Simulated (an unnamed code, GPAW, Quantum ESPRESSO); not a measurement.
# Simulated XPS, UPS and emission spectra of NaScSe2, part 2 of 9

Wanted: projected DOS of NaScSe2, weighted into photoemission and X-ray emission spectra, at several levels of theory.

unnamed code, Quantum ESPRESSO 7.5 and GPAW 26.7.0; DFT, PBE, plane-wave PAW, default files, scalar-relativistic (the session's first sound run).

So far. Step 2 (Self-consistent run, DOS and bands): At this level the gap is 1.27 eV on the path.

## 3. With spin–orbit coupling

This step: DFT, PBE, plane-wave PAW, default files, with spin-orbit coupling (unnamed code).

Spin–orbit coupling splits and shifts levels of heavy atoms, so the bands are solved again with spinors.

Input file input.yaml:

```yaml
crystal:
  lattice:
    - [1.9595499654, 1.1313467, 6.90267]
    - [-1.9595499654, 1.1313467, 6.90267]
    - [0.0, -2.2626934, 6.90267]
  atoms:
    - { symbol: Se, position: [0.76042, 0.76042, 0.76042] }
    - { symbol: Se, position: [0.23958, 0.23958, 0.23958] }
    - { symbol: Sc, position: [0.5, 0.5, 0.5] }
    - { symbol: Na, position: [0.0, 0.0, 0.0] }
kpoints:
  mp_grid: { grid: [8, 8, 8] }
  band_path:
    path:
      - [[0.0, 0.0, 0.0], [0.5, 0.5, 0.5], [0.815425, 0.184575, 0.5]]
      - [[0.5, -0.184575, 0.184575], [0.5, 0.0, 0.0], [0.0, 0.0, 0.0], [0.342288, -0.342288, 0.0]]
      - [[0.657712, 0.0, 0.342288], [0.5, 0.0, 0.5], [0.0, 0.0, 0.0]]
    npoints: 12
scf:
  occupations: { method: fermi_dirac, width: 0.02 }
  n_extra_bands: 24
hamiltonian:
  xc: pbe
  pseudopotentials: { kind: paw_fr }
output:
  forces: true
  stress: true
  dos:
    projected: true
    de: 0.05
    e_range: [-28, 12]
    nscf_kmesh: { grid: [14, 14, 14] }
    method: { smearing: { sigma: 0.08, scheme: gaussian } }
  fatbands: true
magnetization:
  noncollinear: true
  spin_orbit: true
```

Run with:

```sh
> dft run input.yaml --threads 2 --pin off --max-ram 6144MiB --backend cpu --events-out ev --progress --plain --runs-dir out
```

Numbers of over 12 decimals in the logs are rounded to 6 here.

What it wrote:

```text
[...]
non-collinear run that drives no moment, with spin-orbit: no starting moment large enough to seed its density (crystal.atoms[].spin), no starting occupations that ask for one, no magnetisation constraint and no magnetic field, so the semilocal B_xc is pinned to zero
Crystal: 4 atoms, lattice volume = 91.816 Å³
Basis set: ecut = 420 eV, 1799 PW (Γ), FFT grids on a1−a3, a2−a3, a3, exchange–correlation on 54×54×100 points (8 copies of the dense FFT grid, shifted against one another)
Bands: 76, of which v1, the nominal top of the filled ones, is band 52 counted from 1 (51 counted from 0)
Symmetry: 12 space group operations + 12 with time reversal
[...]
k-points: 65 of 512
Projection manifold: j_resolved (fully-relativistic pseudo-atomic orbitals)
[...]
SCF iter   1: F=—  HF=-14568.242545 eV  |F-HF|=—  |Δ(HF+E_count)|=         —  Δρ=6.04e-2  dr2=4.06e0  dr2_m=0.00e0 (ungated)  ethr=3.10e-3  |M|=0.00e0 ∫|m|=0.00e0 μB  |m|>n=0.0e0 m-floor=0.0e0 τ_xc=0.0e0  β_m=0.30  ⟨swp⟩=6.1  Hψ=10635  notcnv=0  defer=570
[...]
spin=Noncollinear: Resta preconditioning applied to the charge; magnetization (m_x, m_y, m_z) channels mix plain (no charge-response kernel on spin).
SCF iter   2: F=—  HF=-14567.432064 eV  |F-HF|=—  |Δ(HF+E_count)|=   8.10e-1  Δρ=3.11e-2  dr2=7.58e-1  dr2_m=0.00e0 (ungated)  ethr=3.10e-3  |M|=0.00e0 ∫|m|=0.00e0 μB  |m|>n=0.0e0 m-floor=0.0e0 τ_xc=0.0e0  β_m=0.37  ⟨swp⟩=2.6  Hψ=4086  notcnv=0  defer=1046
[...]
SCF iter   9: F=-14567.142965 eV  HF=-14567.142965 eV  |F-HF|=2.90e-9  |Δ(HF+E_count)|=   9.74e-7  Δρ=6.02e-6  dr2=5.78e-8  dr2_m=0.00e0 (ungated)  ethr=1.92e-10  |M|=0.00e0 ∫|m|=0.00e0 μB  |m|>n=0.0e0 m-floor=0.0e0 τ_xc=0.0e0  ⟨swp⟩=10.7  Hψ=12390  notcnv=0
SCF 1 converged in 9 iterations: F = -14567.142965 eV  dr2 = 5.78e-8
[...]
NSCF: frozen V_eff on 87 k-points
[...]
SCF converged after 9 iterations
Magnetization: |M| = 0.0000 μB,  M = (+0.0000, +0.0000, +0.0000) μB
Absolute magnetization: 0.0000 μB (∫|m|)
  site 0: m = (+0.0000, +0.0000, +0.0000) μB, |m| = 0.0000 μB  (R = 1.12 Å)
  site 1: m = (+0.0000, +0.0000, +0.0000) μB, |m| = 0.0000 μB  (R = 1.12 Å)
  site 2: m = (+0.0000, +0.0000, +0.0000) μB, |m| = 0.0000 μB  (R = 1.12 Å)
  site 3: m = (+0.0000, +0.0000, +0.0000) μB, |m| = 0.0000 μB  (R = 1.23 Å)
Free energy (F): -14567.142965 eV
[...]
Internal energy: -14567.142965 eV  (E = F + TS)
E sigma→0 (E₀):  -14567.142965 eV
Fermi energy:    7.943181 eV
[...]
--- Forces (eV/Å), atoms counted from 1 ---
  atom   1  Se    -0.00000000     0.00000000    -0.06278361
  atom   2  Se     0.00000000    -0.00000000     0.06278361
  atom   3  Sc     0.00000000     0.00000000    -0.00000000
  atom   4  Na     0.00000000     0.00000000     0.00000000
  max |Σ_I F_I| component: 1.39e-17 eV/Å
--- Stress (GPa, compression-positive) ---
        0.994227       0.000000      -0.000000
        0.000000       0.994227       0.000000
       -0.000000       0.000000       1.039211
  P = ⅓ Tr σ = 1.0092 GPa (10.092 kbar)
--- Band table (eV; the first three rows and the last of 65) ---
  k-point 0: bands = [... 48 lower, 7.1912, 7.1912, 7.3856, 7.3856, 9.1758, 9.1758, 9.1766, 9.1766, ... 20 higher]
  k-point 1: bands = [... 48 lower, 6.8377, 6.8377, 7.0465, 7.0465, 9.1768, 9.1768, 9.4533, 9.4533, ... 20 higher]
  k-point 2: bands = [... 48 lower, 6.4083, 6.4083, 6.6389, 6.6389, 9.0006, 9.0006, 9.8263, 9.8263, ... 20 higher]
  k-point 64: bands = [... 48 lower, 7.0072, 7.0072, 7.2847, 7.2847, 9.1846, 9.1846, 9.1856, 9.1856, ... 20 higher]
```

Wall time 7.7 min (2 threads of Arm Neoverse V1, shared host); peak memory 1.9 GiB.

Numbers from this step:

| Property | Result |
| --- | --- |
| free energy | -14567.1430 eV |
| Fermi energy | 7.943 eV |
| pressure | 1.009 GPa |
| gap on the k-mesh | 1.126 eV |
| gap on the path | 1.126 eV |
| least direct gap on the path | 1.790 eV |

The electronic bands at the labelled points (eV, zero at the valence-band maximum; v1 is the highest filled band, c1 the lowest empty one):

| point | v4 | v3 | v2 | v1 | c1 | c2 | c3 | c4 |
| --- | --- | --- | --- | --- | --- | --- | --- | --- |
| Γ | -0.19 | -0.19 | 0.00 | 0.00 | 1.79 | 1.79 | 1.79 | 1.79 |
| T | -0.38 | -0.38 | -0.10 | -0.10 | 1.80 | 1.80 | 1.80 | 1.80 |
| H2 | -1.84 | -1.84 | -1.71 | -1.71 | 2.09 | 2.09 | 2.46 | 2.46 |
| jump to H0 | -1.84 | -1.84 | -1.71 | -1.71 | 2.09 | 2.09 | 2.46 | 2.46 |
| L | -1.85 | -1.85 | -1.29 | -1.29 | 1.40 | 1.40 | 2.63 | 2.63 |
| Γ | -0.19 | -0.19 | 0.00 | 0.00 | 1.79 | 1.79 | 1.79 | 1.79 |
| S0 | -1.86 | -1.86 | -1.74 | -1.74 | 2.10 | 2.10 | 2.51 | 2.51 |
| jump to S2 | -1.86 | -1.86 | -1.74 | -1.74 | 2.10 | 2.10 | 2.51 | 2.51 |
| F | -1.67 | -1.67 | -1.36 | -1.36 | 1.13 | 1.13 | 2.63 | 2.63 |
| Γ | -0.19 | -0.19 | 0.00 | 0.00 | 1.79 | 1.79 | 1.79 | 1.79 |

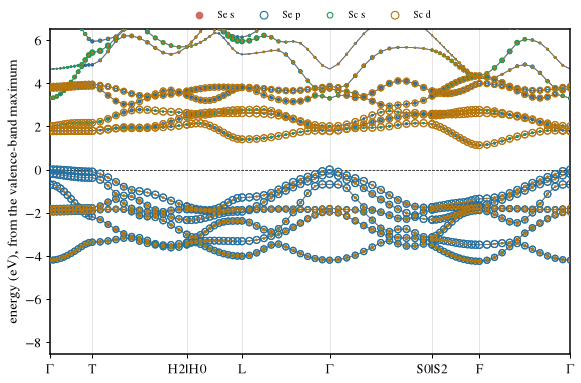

Electronic bands along the path; dots are coloured as in the legend, and their area grows with the weight.

The DOS has structure finer than the step of the table below, so its rows give means over 2.5 eV, whole bins alone (the curve runs from -25.2 to 8.38 eV). Peaks (eV: height): total -23.32: 24.8, -11.82: 12.9, -1.82: 9.45, 2.68: 8.88; Se 4p -3.32: 5.18, -1.82: 7.13, 3.78: 1.23; Se 4s -11.82: 11.8; Sc 3d -1.82: 2.13, 1.88: 3.47, 2.68: 8.08, 3.78: 3.42; Sc 4s -3.62: 0.281, 6.28: 0.305, 6.98: 0.277, 7.98: 0.339.

* holds the states left over by the projection beside any projected weight of its own, shared among the starred shells. Table of DOS by E, zero at the valence-band maximum; means over each step; 7 of 9 lines; values in states/eV/cell:

| E (eV) | total | Se 4p | Se 4s | Sc 3d | Sc 4s | Na 3s | Sc 4p* |
| --- | --- | --- | --- | --- | --- | --- | --- |
| -22.5 | 2.40 | 0.00286 | 5.3e-4 | 1.5e-4 | 2.7e-4 | 4.7e-4 | 9.6e-6 |
| -20.0 | 0 | 0 | 0 | 0 | 0 | 0 | 0 |
| -17.5 | 0 | 0 | 0 | 0 | 0 | 0 | 0 |
| -15.0 | 0 | 0 | 0 | 0 | 0 | 0 | 0 |
| -12.5 | 1.60 | 0.00693 | 1.38 | 0.0641 | 0.0856 | 0.0512 | 0.00649 |
| -10.0 | 0 | 0 | 0 | 0 | 0 | 0 | 0 |
| -7.5 | 0 | 0 | 0 | 0 | 0 | 0 | 0 |
| -5.0 | 0.295 | 0.212 | 0.00339 | 0.0336 | 0.0325 | 0.0122 | 5.7e-4 |
| -2.5 | 3.83 | 3.07 | 0.0370 | 0.528 | 0.0795 | 0.0666 | 0.0301 |
| 0.0 | 0.707 | 0.613 | 0.00316 | 0.0715 | 0.00249 | 0.00537 | 0.00658 |
| 2.5 | 3.48 | 0.378 | 0.0599 | 2.79 | 0.0287 | 0.115 | 0.0562 |
| 5.0 | 1.85 | 0.241 | 0.0682 | 0.394 | 0.151 | 0.303 | 0.346 |

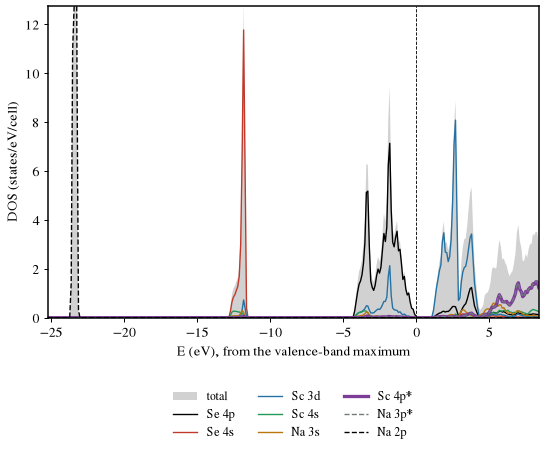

DOS against E. The peaks of deep states run off the scale.

The two runs compared:

| quantity | this run | base run | difference |
| --- | --- | --- | --- |
| gap on the path (eV) | 1.1262 | 1.2695 | -0.143 |
| least direct gap on the path (eV) | 1.7902 | 1.9339 | -0.144 |
| gap on the k-mesh (eV) | 1.1262 | 1.2695 | -0.143 |

The two runs differ clearly in the gap on the k-mesh: 1.13 eV against 1.27 eV.

## 4. With LDA

This step: DFT, LDA, plane-wave PAW, default files, scalar-relativistic (unnamed code).

The run is repeated with LDA on the same cell, to see how much the levels hang on the functional.

input.yaml, as its differences from that of step 3:

```diff
@@ -20,6 +20,6 @@
   occupations: { method: fermi_dirac, width: 0.02 }
-  n_extra_bands: 24
+  n_extra_bands: 12
 hamiltonian:
-  xc: pbe
-  pseudopotentials: { kind: paw_fr }
+  xc: lda
+  pseudopotentials: { kind: paw }
 output:
@@ -32,6 +32,2 @@
     nscf_kmesh: { grid: [14, 14, 14] }
-    method: { smearing: { sigma: 0.08, scheme: gaussian } }
   fatbands: true
-magnetization:
-  noncollinear: true
-  spin_orbit: true
```

What it wrote:

```text
[...]
Crystal: 4 atoms, lattice volume = 91.816 Å³
Basis set: ecut = 420 eV, 1799 PW (Γ), FFT grids on a1−a3, a2−a3, a3
Bands: 38, of which v1, the nominal top of the filled ones, is band 26 counted from 1 (25 counted from 0)
Symmetry: 12 space group operations
[...]
k-points: 65 of 512
[...]
SCF iter   1: F=—  HF=-14328.578894 eV  |F-HF|=—  |Δ(HF+E_count)|=         —  Δρ=5.52e-3  dr2=1.29e-2  ethr=1.77e-3  ⟨swp⟩=5.9  Hψ=9479  notcnv=0  defer=13
[...]
SCF iter   7: F=-14328.573541 eV  HF=-14328.573541 eV  |F-HF|=1.04e-9  |Δ(HF+E_count)|=   1.02e-7  Δρ=4.80e-6  dr2=2.18e-8  ethr=1.92e-10  ⟨swp⟩=7.7  Hψ=10828  notcnv=0
SCF 1 converged in 7 iterations: F = -14328.573541 eV  dr2 = 2.18e-8
[...]
SCF converged after 7 iterations
Free energy (F): -14328.573541 eV
[...]
Internal energy: -14328.573541 eV  (E = F + TS)
E sigma→0 (E₀):  -14328.573541 eV
Fermi energy:    7.547041 eV
[...]
--- Forces (eV/Å), atoms counted from 1 ---
  atom   1  Se    -0.00000000    -0.00000000     0.20643343
  atom   2  Se     0.00000000     0.00000000    -0.20643343
  atom   3  Sc     0.00000000     0.00000000     0.00000000
  atom   4  Na    -0.00000000     0.00000000    -0.00000000
  max |Σ_I F_I| component: 6.71e-29 eV/Å
--- Stress (GPa, compression-positive) ---
       -3.502706       0.000000      -0.000000
        0.000000      -3.502706       0.000000
       -0.000000       0.000000      -3.247646
  P = ⅓ Tr σ = -3.4177 GPa (-34.177 kbar)
--- Band table (eV; the first three rows and the last of 65) ---
  k-point 0: bands = [... 22 lower, 5.2112, 6.5207, 6.9706, 6.9706, 8.7894, 8.7894, 8.9938, 10.1573, ... 8 higher]
  k-point 1: bands = [... 22 lower, 5.2321, 6.0432, 6.6084, 6.6709, 8.7891, 9.0733, 9.1279, 10.2940, ... 8 higher]
  k-point 2: bands = [... 22 lower, 4.6746, 5.2649, 6.1891, 6.2846, 8.6106, 9.4459, 9.4672, 10.2008, ... 8 higher]
  k-point 64: bands = [... 22 lower, 5.2512, 5.2512, 6.8704, 6.8704, 8.7991, 8.7991, 9.1608, 10.9922, ... 8 higher]
```

Elapsed: 29 s, on 2 threads; peak memory 0.71 GiB; 58 s of CPU time.

Numbers from this step:

```
free energy                                    : -14328.5735 eV
Fermi energy                                   : 7.547 eV
pressure                                       : -3.418 GPa
gap on the k-mesh                              : 1.150 eV
share of occupied states in no projected shell : 0.0054 of the occupied states in the window
gap on the path                                : 1.150 eV
least direct gap on the path                   : 1.819 eV
```

Electronic bands along the path, in eV, zero at the valence-band maximum; v1 is the highest filled band, c1 the lowest empty one:

| point | v4 | v3 | v2 | v1 | c1 | c2 | c3 | c4 |
| --- | --- | --- | --- | --- | --- | --- | --- | --- |
| Γ | -1.76 | -0.45 | 0.00 | 0.00 | 1.82 | 1.82 | 2.02 | 3.19 |
| T | -1.72 | -1.72 | -0.10 | -0.10 | 1.83 | 1.83 | 2.19 | 4.02 |
| H2 | -2.90 | -2.21 | -1.72 | -1.59 | 2.11 | 2.48 | 2.65 | 3.52 |
| jump to H0 | -2.90 | -2.21 | -1.72 | -1.59 | 2.11 | 2.48 | 2.65 | 3.52 |
| L | -2.26 | -1.80 | -1.74 | -1.17 | 1.43 | 2.66 | 2.78 | 3.86 |
| Γ | -1.76 | -0.45 | 0.00 | 0.00 | 1.82 | 1.82 | 2.02 | 3.19 |
| S0 | -3.07 | -2.20 | -1.74 | -1.62 | 2.12 | 2.54 | 2.61 | 3.48 |
| jump to S2 | -3.07 | -2.20 | -1.74 | -1.62 | 2.12 | 2.54 | 2.61 | 3.48 |
| F | -1.69 | -1.67 | -1.49 | -1.27 | 1.15 | 2.66 | 2.79 | 4.11 |
| Γ | -1.76 | -0.45 | 0.00 | 0.00 | 1.82 | 1.82 | 2.02 | 3.19 |

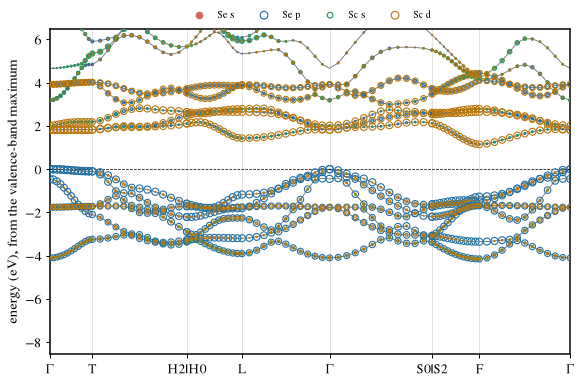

Electronic bands along the path; dots are coloured as in the legend, and their area grows with the weight.

Simulated valence spectra by photon energy, shown to 13 eV, since a deeper line would dwarf them at some energies; the 100 % can be that line's tail at the edge; this run's widths, added to any smearing of the DOS itself: Gaussian 0.15 eV, Lorentzian 0.05 eV plus 0.08 an eV of depth. Table of intensity by binding energy, zero at the valence-band maximum; values in % of the maximum within 13 eV:

| binding energy (eV) | 21.2 eV | 100 eV | 1486.7 eV | 2150 eV | 9251.7 eV |
| --- | --- | --- | --- | --- | --- |
| -1 | 0.676 | 1.01 | 0.905 | 0.915 | 0.579 |
| 0 | 3.34 | 2.58 | 4.18 | 4.21 | 2.31 |
| 1 | 43.2 | 27.8 | 51.8 | 52.0 | 27.4 |
| 2 | 66.0 | 62.1 | 68.6 | 68.7 | 36.2 |
| 3 | 36.8 | 27.9 | 44.0 | 44.4 | 24.7 |
| 4 | 13.9 | 12.1 | 16.6 | 16.8 | 9.55 |
| 5 | 1.45 | 2.08 | 2.12 | 2.18 | 1.53 |
| 6 | 0.594 | 1.56 | 1.26 | 1.33 | 1.20 |
| 7 | 0.333 | 1.56 | 1.19 | 1.30 | 1.40 |
| 8 | 0.215 | 1.80 | 1.49 | 1.67 | 2.00 |
| 9 | 0.151 | 2.34 | 2.35 | 2.70 | 3.47 |
| 10 | 0.112 | 3.77 | 5.01 | 5.86 | 7.83 |
| 11 | - | 10.6 | 18.9 | 22.4 | 30.5 |
| 12 | - | 27.9 | 56.1 | 66.4 | 90.9 |

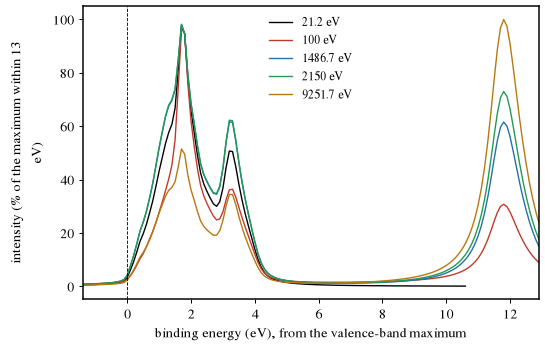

Intensity against binding energy.

Spectra as before, but with a recipe of its own (widths, and in some runs the light), which changes peak heights and what is resolved: Gaussian 0.15 eV, Lorentzian 0.05 eV plus 0.08 times the binding energy, linear light, analyser at 54.7°, Fermi edge at 77 K; some photon energies differ too.

The two runs compared:

| quantity | this run | base run | difference |
| --- | --- | --- | --- |
| gap on the path (eV) | 1.1498 | 1.2695 | -0.120 |
| least direct gap on the path (eV) | 1.8188 | 1.9339 | -0.115 |
| gap on the k-mesh (eV) | 1.1498 | 1.2695 | -0.120 |

The two runs differ clearly in the gap on the k-mesh: 1.15 eV against 1.27 eV.

At this level the gap is 1.15 eV on the path.

(Continued in part 3 of 9.)

[Logs are printed without paths, hosts, clocks, repeated set-up lines and the standing remarks that a program may print on its own settings, such as how far it seeks lower states.]

[Hosts, paths, dates, database ids (printed as entryN), source tags and the programs' standing remarks are cut or masked in the printed files.]

[Maps of the electrostatic potential energy from the unnamed code leave out the sawtooth potential of an applied field or a dipole correction, so their vacuum need not be flat; work functions include it.]

[Peak lists hold at most the 14 tallest peaks of each spectrum; further lines can be left out.]
